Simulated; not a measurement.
# Electron bands of MnO₂ by spin

MnO₂ in the trigonal space group R3̄m; a = 2.853 Å and c = 13.049 Å. Calculated with the r²SCAN+U functional (a plane-wave cutoff of 500 eV and 12 × 12 × 12 k-points). The cell of 3 atoms carries a moment of 3.00 μB. Zero is the Fermi level, the same for both spins.

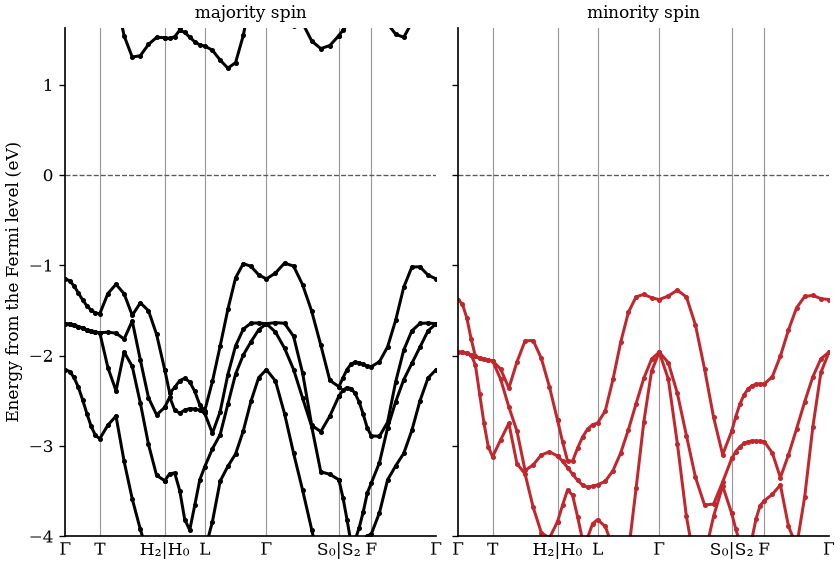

The majority spin has a gap of 2.16 eV at the Fermi level on these lines, from −0.98 to 1.18 eV. The minority spin has a gap of 3.87 eV at the Fermi level on these lines, from −1.28 to 2.59 eV. The bands are those of this one magnetic state; whether another order of the moments lies lower isn't tested here. Whether MnO₂ takes this structure at room conditions isn't tested here.

Run times and hardware (r2SCAN+U, spin-polarised, MnO2, 3 atoms, k-mesh 12×12×12, cutoff 500 eV), all on 2 threads of AMD EPYC 9R45 (Zen 5), shared host:

| run | dense mesh | wall time |
| --- | --- | --- |
| SCF | – | 11 s |
| SCF, dense-mesh levels and bands, from a saved state | 18×18×18 | 23 s |
